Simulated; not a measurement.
# Monolayer H-TaSe2: surface electronic structure, part 2 of 4

How far below the vacuum do the levels of monolayer H-TaSe2 lie, and where along the normal do they sit? The plain 1×1 cell leaves out the charge-density wave that the real sheet forms. Spin–orbit coupling is left out of the bands unless a step names it.

From the literature, measured:
- Band energy, lower non-dispersive band, below Fermi level: 0.9 eV (ARPES; MBE-grown monolayer on bilayer graphene; 10 K; Weak non-dispersive state, seen in the graphene K-point spectrum and overlapping graphene pi bands; charge density wave phase). “Controlling structure and interfacial interaction of monolayer TaSe2 on bilayer graphene”, 2024, pmc:11018566.
- Band energy, first non-dispersive CDW state, below Fermi level: 0.3 eV (ARPES; MBE monolayer on bilayer graphene; Weak non-dispersive feature seen near graphene K point, overlapping graphene pi bands; charge-density-wave phase on a substrate.). “Controlling structure and interfacial interaction of monolayer TaSe2 on bilayer graphene”, 2024, arxiv:2407.19207.

DFT, LDA, plane-wave PAW, default files, scalar-relativistic.

So far. Step 2 (The crystal that the slab is cut from): At the Fermi level the DOS is 10.81 states/eV a cell, and on the broadened curves Ta 5d holds 74 % of the total there.

## 3. Relaxation

System of this step: TaSe2. The cell holds 3 atoms: 2 Se and 1 Ta. Cell: a = 3.474 Å, b = 3.474 Å, c = 18.330 Å, α = 90.0°, β = 90.0°, γ = 120.0°. It derives from TaSe2. How the cell was made: sheets cut from a layered crystal; 1 sheet. Regions: L1, 1 atom (1 Se); L2, 1 atom (1 Ta); L3, 1 atom (1 Se). Vacuum lies along c.

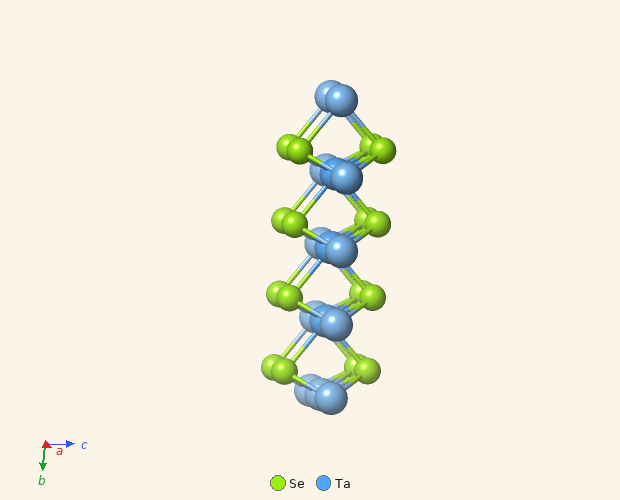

The cell of this step (selenium green, tantalum blue). 1×3×1 cells are drawn. Some periodic images of atoms are drawn too.

The cut or typed positions aren't at rest, and spectra shift with geometry, so the relaxation comes first. A dispersion term is on. Its parameters are those fitted for PBE, a rough choice beside LDA, which binds strongly by itself.

The input, input.yaml:

```yaml
crystal:
  lattice:
    - [3.474276907, 0.0, 0.0]
    - [-1.737138454, 3.008812061, 0.0]
    - [0.0, 0.0, 18.3302199648]
  atoms:
    - { symbol: Se, position: [0.0, 0.0, 0.590839607] }
    - { symbol: Ta, position: [0.666666667, 0.333333333, 0.500029689], spin: -0.6 }
    - { symbol: Se, position: [0.0, 0.0, 0.409160393] }
magnetization:
  spin_polarized: true
kpoints:
  mp_grid: { grid: [12, 12, 1] }
scf:
  occupations: { method: fermi_dirac, width: 0.05 }
  n_extra_bands: 8
hamiltonian:
  xc: lda
  pseudopotentials: { kind: paw }
  dispersion: d3bj
output:
  forces: true
  write_potential: true
  volumetric_format: []
relax:
  f_tol: 0.03
  max_steps: 45
  cell: { fix: [c, alpha, beta] }
```

Run with:

```console
$ dft run input.yaml --threads 2 --pin off --max-ram 4096MiB --backend cpu --events-out ev --progress --plain --runs-dir out
```

Numbers of over 12 decimals in the logs are rounded to 6 here.

The log of the run:

```text
Warning: the engine holds no damping parameters fitted to this dispersion correction and functional, so the run takes those fitted to pbe (hamiltonian.dispersion, under Limitations)
[...]
Crystal: 3 atoms, lattice volume = 191.614 Å³
Basis set: ecut = 420 eV, 3763 PW (Γ)
Bands: 31, of which v1, the nominal top of the filled ones, is band 23 counted from 1 (22 counted from 0)
Symmetry: 6 space group operations
[...]
k-points: 19 of 144 (time reversal used)
[...]
Starting moments: Σ|m| = 0.6 μB on 1 of 3 sites
[...]
iter 1 solved again at ethr=2.61e-3 eV; its pass at ethr=3.10e-3 eV (dr2=1.17e0 eV) is discarded
SCF iter   1: F=—  HF=-20452.806875 eV  |F-HF|=—  |Δ(HF+E_count)|=         —  Δρ=1.18e-2 (↑1.07e-2 ↓1.18e-2)  dr2=1.19e0  dr2_m=1.01e-2  M=-0.390 μB ∫|m|=0.426 μB  β_m=0.30  ethr=2.61e-3  ⟨swp⟩=1.1  Hψ=7340  notcnv=0
[...]
spin=Collinear: LDOS preconditioning applied to the charge; magnetization (m = ρ↑ − ρ↓) channel mixes plain (no charge-response kernel on spin).
SCF iter   2: F=—  HF=-20452.498617 eV  |F-HF|=—  |Δ(HF+E_count)|=   3.08e-1  Δρ=8.13e-3 (↑7.15e-3 ↓8.13e-3)  dr2=4.66e-1  dr2_m=5.90e-3  M=-0.367 μB ∫|m|=0.400 μB  β_m=0.49  ethr=2.61e-3  ⟨swp⟩=2.2  Hψ=1694  notcnv=0  defer=2
[...]
SCF iter  11: F=-20452.352452 eV  HF=-20452.352452 eV  |F-HF|=1.82e-10  |Δ(HF+E_count)|=   1.88e-9  Δρ=2.07e-7 (↑2.01e-7 ↓2.07e-7)  dr2=4.59e-10  dr2_m=9.80e-14  M=0.000 μB ∫|m|=0.000 μB  ethr=3.57e-12  ⟨swp⟩=6.1  Hψ=6128  notcnv=0
WARN: the starting moments were not kept: the SCF closed with an absolute magnetisation of 1.9e-7 μB, where they sum to 0.6 μB in size (1 site). That is at most 0.1 of that sum. Measured as dr2_m measures the in/out step, that magnetisation stands 3.2e-15 eV from none, at or under the dr2_threshold of 1.0e-7 eV: it is no larger than a step whose dr2_m would equal this threshold. The system may hold no moment; this SC [...]
SCF 1 converged in 11 iterations: F = -20452.352452 eV  dr2 = 4.59e-10
[...]
relax step   1: F+E_penalty+E_count = -20452.35245238 eV  Δ(F+E_penalty+E_count) = +0.000e0 eV  max|allowed force component| = 6.177e-1 eV/Å  Δτ_max = 0.0000 Å  P = -2.549 GPa  Ω = 191.614 Å³  fix = [c, alpha, beta]  reactions: c -1.713 GPa  (11 SCF iters, dr2 threshold 1.00e-7 eV, accepted)
Crystal: 3 atoms, lattice volume = 173.440 Å³
Basis set: ecut = 420 eV, 3433 PW (Γ)
[...]
Starting moments: Σ|m| = 0.6 μB on 1 of 3 sites; this step starts from the density that it was given
[...]
SCF iter   9: F=-20452.412280 eV  HF=-20452.412280 eV  |F-HF|=1.16e-9  |Δ(HF+E_count)|=   1.55e-8  Δρ=4.57e-7 (↑4.48e-7 ↓4.57e-7)  dr2=1.10e-9  dr2_m=2.31e-11  M=-0.000 μB ∫|m|=0.000 μB  ethr=5.26e-11  ⟨swp⟩=7.1  Hψ=7200  notcnv=0
the starting moments were not kept: the SCF closed with an absolute magnetisation of 1.3e-5 μB, where they sum to 0.6 μB in size (1 site). That is at most 0.1 of that sum. Measured as dr2_m measures the in/out step, that magnetisation stands 2.1e-11 eV from none, at or under the dr2_threshold of 3.0e-7 eV: it is no larger than a step whose dr2_m would equal this threshold.
SCF 2 converged in 9 iterations: F = -20452.412280 eV  dr2 = 1.10e-9
relax step   2: F+E_penalty+E_count = -20452.41228041 eV  Δ(F+E_penalty+E_count) = -5.983e-2 eV  max|allowed force component| = 8.440e-1 eV/Å  Δτ_max = 0.0295 Å  P = +2.415 GPa  Ω = 173.440 Å³  energy of the carried Pulay correction = +1.417e-3 eV  fix = [c, alpha, beta]  reactions: c +2.519 GPa  (9 SCF iters, dr2 threshold 3.00e-7 eV, accepted)
Crystal: 3 atoms, lattice volume = 179.061 Å³
Basis set: ecut = 420 eV, 3529 PW (Γ)
[...]
SCF iter   9: F=-20452.472365 eV  HF=-20452.472365 eV  |F-HF|=2.91e-11  |Δ(HF+E_count)|=   6.99e-9  Δρ=1.34e-7 (↑1.27e-7 ↓1.34e-7)  dr2=1.34e-10  dr2_m=9.12e-12  M=0.000 μB ∫|m|=0.000 μB  ethr=9.40e-12  ⟨swp⟩=6.0  Hψ=6301  notcnv=0
[...]
SCF 3 converged in 9 iterations: F = -20452.472365 eV  dr2 = 1.34e-10
relax step   3: F+E_penalty+E_count = -20452.47236532 eV  Δ(F+E_penalty+E_count) = -6.008e-2 eV  max|allowed force component| = 2.245e-1 eV/Å  Δτ_max = 0.0414 Å  P = -0.343 GPa  Ω = 179.061 Å³  energy of the carried Pulay correction = +9.635e-4 eV  fix = [c, alpha, beta]  reactions: c -0.679 GPa  (9 SCF iters, dr2 threshold 3.00e-7 eV, accepted)
[...]
relax step   4: F+E_penalty+E_count = -20452.47437100 eV  Δ(F+E_penalty+E_count) = -2.006e-3 eV  max|allowed force component| = 5.897e-2 eV/Å  Δτ_max = 0.0213 Å  P = -0.062 GPa  Ω = 180.373 Å³  energy of the carried Pulay correction = +8.598e-4 eV  fix = [c, alpha, beta]  reactions: c +0.166 GPa  (8 SCF iters, dr2 threshold 3.00e-7 eV, accepted)
[...]
relax step   5: F+E_penalty+E_count = -20452.47543678 eV  Δ(F+E_penalty+E_count) = -1.066e-3 eV  max|allowed force component| = 1.375e-3 eV/Å  Δτ_max = 0.0067 Å  P = -0.005 GPa  Ω = 179.354 Å³  energy of the carried Pulay correction = +9.403e-4 eV  fix = [c, alpha, beta]  reactions: c -0.003 GPa  (8 SCF iters, dr2 threshold 2.17e-7 eV, accepted)
[...]
SCF iter   8: F=-20452.474589 eV  HF=-20452.474589 eV  |F-HF|=7.28e-12  |Δ(HF+E_count)|=  1.82e-11  Δρ=1.62e-8 (↑1.44e-8 ↓1.62e-8)  dr2=1.55e-12  dr2_m=5.98e-14  M=-0.000 μB ∫|m|=0.000 μB  ethr=1.00e-12  ⟨swp⟩=6.8  Hψ=5639  notcnv=0
[...]
SCF 6 converged in 8 iterations: F = -20452.474589 eV  dr2 = 1.55e-12
relax step   6: F+E_penalty+E_count = -20452.47458923 eV  Δ(F+E_penalty+E_count) = +8.476e-4 eV  max|allowed force component| = 1.529e-3 eV/Å  Δτ_max = 0.0000 Å  P = -0.007 GPa  Ω = 179.354 Å³  fix = [c, alpha, beta]  reactions: c -0.003 GPa  stress off target by 9.36e-3 GPa on what of the cell is left free  SCF on the basis re-selected at this cell (its energy is not comparable with the rows above)  (8 SCF iters)
basis re-selected at this cell: Δ(F+E_penalty+E_count) = +8.476e-4 eV, ΔP = -0.002 GPa vs the last step (what re-selecting the basis moved, of the pressure what is left beyond the Pulay correction that the steps carried, after the strain that the cell walked since its last selection, with what the two solves' SCF thresholds leave and, on support functions, any second-order correction that the steps lacked; it is no m [...]
WARN: The output density's exchange-correlation potential varies sharply where the density is thin. Do not read a vacuum level from v_tot or v_xc, or from such a field of the output density. On a cell that repeats whose density bears no net charge and no dipole along the vacuum's axis use v_es (v_loc + v_h of the components); under efield.dipole_correction with no amplitude use v_es + v_field, which holds any externa [...]
SCF converged after 8 iterations
Magnetization: -0.0000 μB (22.5000 up, 22.5000 down)
Absolute magnetization: 0.0000 μB (∫|ρ↑−ρ↓|, with the PAW one-centre terms)
[...]
Per-site moments (μB) at R_I (Å): [(-2.738124310165899e-8, 1.054126), (-4.1851998926065383e-7, 1.054126), (-2.6598440283062402e-8, 1.054126)]
Free energy (F): -20452.474589 eV
[...]
Internal energy: -20452.454130 eV  (E = F + TS)
E sigma→0 (E₀):  -20452.464360 eV
Entropy (-TS):   -0.020459 eV (-6.820 meV/atom)
Fermi energy:    0.404946 eV
[...]
--- Forces (eV/Å), atoms counted from 1 ---
  atom   1  Se     0.00000000    -0.00000000     0.00149611
  atom   2  Ta     0.00000000    -0.00000000     0.00002717
  atom   3  Se     0.00000000     0.00000000    -0.00153155
  max |Σ_I F_I| component: 8.28e-6 eV/Å
--- Stress (GPa, compression-positive) ---
       -0.009364      -0.000000      -0.000000
       -0.000000      -0.009364      -0.000000
       -0.000000      -0.000000      -0.003311
  P = ⅓ Tr σ = -0.0073 GPa (-0.073 kbar)
--- Band table (eV; the first three rows and the last of 38) ---
  k-point 0 ↑: bands = [... 19 lower, -1.3101, -0.2993, -0.2993, 0.9756, 3.9071, 3.9071, 4.0228, 4.0228, ... 4 higher]
  k-point 1 ↑: bands = [... 19 lower, -1.3762, -0.4819, -0.3267, 0.9319, 3.6194, 3.7241, 3.9172, 4.1170, ... 4 higher]
  k-point 2 ↑: bands = [... 19 lower, -1.1289, -0.9045, -0.5320, 0.7048, 3.1709, 3.6358, 3.6950, 4.5938, ... 4 higher]
  k-point 18 ↓: bands = [... 19 lower, -2.8976, -2.4043, -1.3692, 1.1184, 2.8164, 4.1619, 4.8829, 6.1968, ... 4 higher]
--- Relaxed structure (5 steps of the walk, 5 accepted, 1 SCFs on fresh bases) ---
  F+E_penalty+E_count = -20452.47458923 eV   max|allowed force component| = 1.529e-3 eV/Å   (the final SCF, on the basis selected at the relaxed cell)
  cell:  # Å, volume = 179.3540 Å³
    - [3.361293, 2.7928740584811717e-10, 0]
    - [-1.680647, 2.910965, 0]
    - [0, 0, 18.3302199648]
  atoms:
    - { symbol: Se, position: [-1.2350085897435894e-17, -2.47001717561018e-17, 0.590713] }
    - { symbol: Ta, position: [0.666667, 0.333333, 0.500010] }
    - { symbol: Se, position: [-1.2319299857806759e-17, -2.4638599676834672e-17, 0.409307] }
```

It took 60 s on 2 threads of Arm Neoverse V2, shared host; peak memory 0.51 GiB; 2 min of CPU time.

The steps of the relaxation:

```
step  energy less that of the first step (eV)  largest force component (eV/Å)  pressure (GPa)  volume (Å³)
   1                                   0.0000                          0.6177           -2.55       191.61
   2                                  -0.0598                          0.8440            2.42       173.44
   3                                  -0.1199                          0.2245           -0.34       179.06
   4                                  -0.1219                          0.0590           -0.06       180.37
   5                                  -0.1230                          0.0014           -0.01       179.35
  6*                                  -0.1221                          0.0015           -0.01       179.35
```

Relaxation steps marked * repeat the geometry before them on a plane-wave basis chosen anew for their cell, so energy and pressure can jump there.

Forces are held to the 6 operations that the run works with; a distortion that breaks them can't arise in this run.

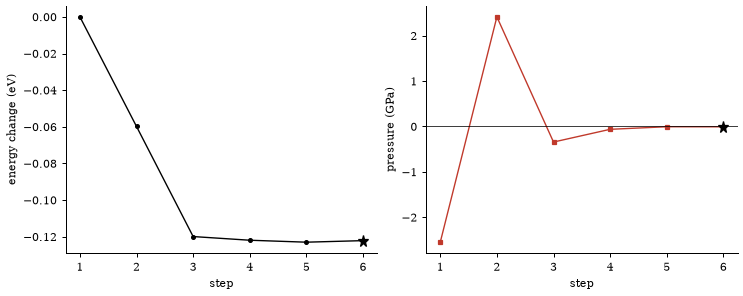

Energy and pressure along the relaxation. Stars mark steps on a basis chosen anew.

```
cell as run  before  after  change
      a (Å)   3.474  3.361  -3.3 %
      b (Å)   3.474  3.361  -3.3 %
```

The relaxed structure:

```xyz
3
Lattice="3.3613 0.0000 0.0000 -1.6806 2.9110 0.0000 0.0000 0.0000 18.3302" Properties=species:S:1:pos:R:3
Se    0.0000    0.0000   10.8279
Ta    1.6806    0.9703    9.1653
Se    0.0000    0.0000    7.5027
```

This step gave:

| Quantity | Value |
| --- | --- |
| free energy | -20452.4746 eV |
| energy at zero smearing | -20452.4644 eV |
| smearing term TS | 0.02046 eV |
| Fermi energy | 0.4049 eV |
| symmetry operations | 6 |
| pressure | -0.007346 GPa |
| work function, upper face | 5.601 eV |
| work function, lower face | 5.601 eV |

The relaxation ends with a largest force component of 0.0015 eV/Å. The starting moments have collapsed: the run ends non-magnetic.

## 4. Bands by layer

The main run: bands along the zone's path, the projected DOS and the planar potential.

The input, input.yaml:

```yaml
crystal:
  lattice:
    - [3.3612933749, 3.0e-10, 0.0]
    - [-1.6806466877, 2.9109654521, 0.0]
    - [0.0, 0.0, 18.3302199648]
  atoms:
    - { symbol: Se, position: [0.0, 0.0, 0.5907129791] }
    - { symbol: Ta, position: [0.6666666667, 0.3333333333, 0.5000098444], spin: -0.6 }
    - { symbol: Se, position: [0.0, 0.0, 0.4093068655] }
magnetization:
  spin_polarized: true
kpoints:
  mp_grid: { grid: [12, 12, 1] }
scf:
  occupations: { method: fermi_dirac, width: 0.05 }
  n_extra_bands: 8
hamiltonian:
  xc: lda
  pseudopotentials: { kind: paw }
output:
  forces: true
  write_potential: true
  volumetric_format: []
  efg: { contact_densities: true }
  dos:
    projected: true
    de: 0.05
    e_range: [-30, 12]
    method: { smearing: { sigma: 0.15, scheme: gaussian } }
  eigenstates:
    kpoints:
      - [0.33333333, 0.33333333, 0.0]
      - [0.31666667, 0.31666667, 0.0]
      - [0.3, 0.3, 0.0]
      - [0.28333333, 0.28333333, 0.0]
      - [0.26666667, 0.26666667, 0.0]
      - [0.25, 0.25, 0.0]
      # [... 40 more points ...]
      - [0.36666667, 0.26666667, 0.0]
      - [0.35, 0.3, 0.0]
    e_range: [-8.0, 4.0]
    unfold:
      supercell_matrix: [[1, 0, 0], [0, 1, 0], [0, 0, 1]]
      layers:
        axis: 3
        edges: [0.190942, 0.431878, 0.454595, 0.545405, 0.568122, 0.809058]
```

The log of the run:

```text
Warning: the atoms were moved onto the symmetric positions of the space group found under crystal.symmetry.tolerance 1.0e-5 (fractional; no operation is sought that the atoms, as they stand in a round, miss by more than twice it, and no atom is moved by as much as it), and the run uses the moved positions. Before a round's move an operation carried an atom to 1.90e-6 Å from where it should land, the largest such dist [...]
[...]
Crystal: 3 atoms, lattice volume = 179.354 Å³
Basis set: ecut = 420 eV, 3529 PW (Γ)
Bands: 31, of which v1, the nominal top of the filled ones, is band 23 counted from 1 (22 counted from 0)
Symmetry: 12 space group operations
[...]
k-points: 19 of 144 (time reversal used)
[...]
Starting moments: Σ|m| = 0.6 μB on 1 of 3 sites
[...]
SCF iter  10: F=-20451.478967 eV  HF=-20451.478967 eV  |F-HF|=3.64e-12  |Δ(HF+E_count)|=   1.89e-9  Δρ=1.25e-7 (↑1.25e-7 ↓8.96e-8)  dr2=1.03e-10  dr2_m=6.20e-12  M=-0.000 μB ∫|m|=0.000 μB  ethr=2.72e-12  ⟨swp⟩=11.1  Hψ=7475  notcnv=0
SCF 1 converged in 10 iterations: F = -20451.478967 eV  dr2 = 1.03e-10
[...]
NSCF: frozen V_eff on 48 k-points
SCF converged after 10 iterations
Magnetization: -0.0000 μB (22.5000 up, 22.5000 down)
Absolute magnetization: 0.0000 μB (∫|ρ↑−ρ↓|, with the PAW one-centre terms)
[...]
Per-site moments (μB) at R_I (Å): [(-3.809032030835298e-7, 1.054126), (-4.091092769868288e-6, 1.054126), (-3.809032031022024e-7, 1.054126)]
Free energy (F): -20451.478967 eV
[...]
Internal energy: -20451.458507 eV  (E = F + TS)
E sigma→0 (E₀):  -20451.468737 eV
Entropy (-TS):   -0.020459 eV (-6.820 meV/atom)
Fermi energy:    0.404940 eV
[...]
--- Forces (eV/Å), atoms counted from 1 ---
  atom   1  Se     0.00000000    -0.00000000     0.10819728
  atom   2  Ta    -0.00000000    -0.00000000     0.00000000
  atom   3  Se    -0.00000000    -0.00000000    -0.10819728
  max |Σ_I F_I| component: 2.31e-17 eV/Å
[...]
atom   1  Se V_zz =    -7.328902   η = 0.0000   by run symmetry: allowed
            electrostatic potential = -4702.708647 V   contact ρ = 261627.774264 e/Å³   contact ρ_s (e/Å³): all electrons -0.000002, valence -0.000002
  atom   2  Ta V_zz =   -18.600107   η = 0.0000   by run symmetry: allowed
[...]
atom   3  Se V_zz =    -7.328902   η = 0.0000   by run symmetry: allowed
[...]
--- Band table (eV; the first three rows and the last of 38) ---
  k-point 0 ↑: bands = [... 19 lower, -1.3101, -0.2993, -0.2993, 0.9756, 3.9071, 3.9071, 4.0228, 4.0228, ... 4 higher]
  k-point 1 ↑: bands = [... 19 lower, -1.3762, -0.4819, -0.3267, 0.9319, 3.6194, 3.7241, 3.9172, 4.1170, ... 4 higher]
  k-point 2 ↑: bands = [... 19 lower, -1.1289, -0.9045, -0.5320, 0.7048, 3.1709, 3.6358, 3.6950, 4.5938, ... 4 higher]
  k-point 18 ↓: bands = [... 19 lower, -2.8976, -2.4043, -1.3692, 1.1184, 2.8164, 4.1619, 4.8828, 6.1968, ... 4 higher]
```

It took 33 s on 2 threads; peak memory 0.57 GiB.

Numbers from this step:

* free energy: -20451.4790 eV
* energy at zero smearing: -20451.4687 eV
* symmetry operations: 12
* share of occupied states in no projected shell: 0.0106 of the occupied states in the window
* DOS at the Fermi level: 2.544 states/eV/cell

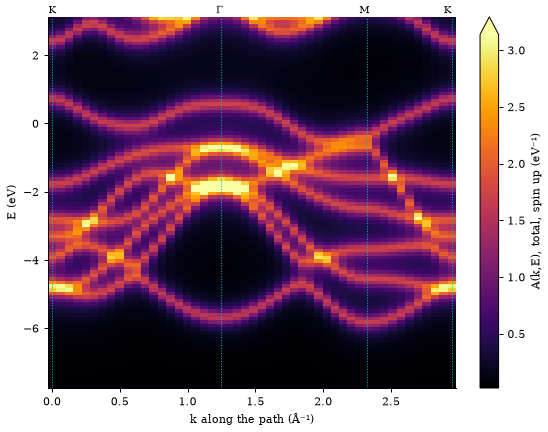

A(k,E), total, spin up over k along the path and E. Zero: Fermi level.

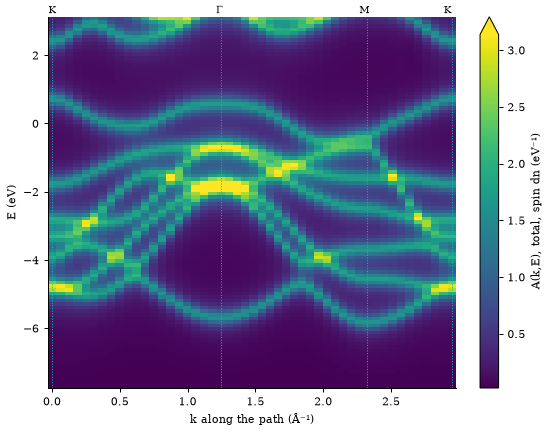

A(k,E), total, spin dn over k along the path and E. Zero: Fermi level.

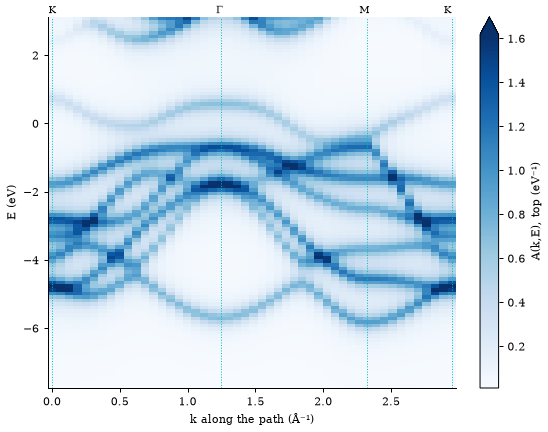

A(k,E), top over k along the path and E. Zero: Fermi level.

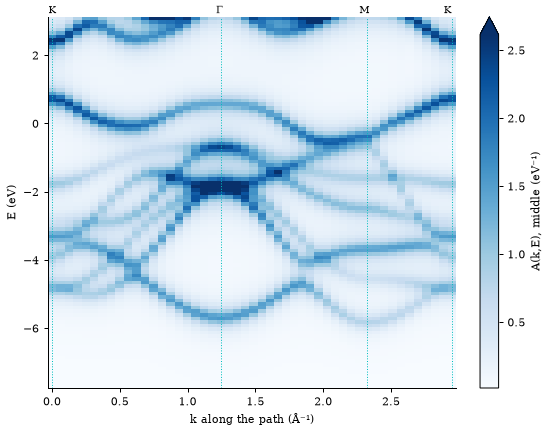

A(k,E), middle over k along the path and E. Zero: Fermi level.

(Part 2 of 4 ends here.)

[Logs are printed without paths, hosts, clocks, repeated set-up lines and the standing remarks that a program may print on its own settings, such as how far it seeks lower states.]

[Hosts, paths, dates, database ids (printed as entryN), source tags and the programs' standing remarks are cut or masked in the printed files.]

[Maps of the electrostatic potential energy from the program leave out the sawtooth potential of an applied field or a dipole correction, so their vacuum need not be flat; work functions include it.]
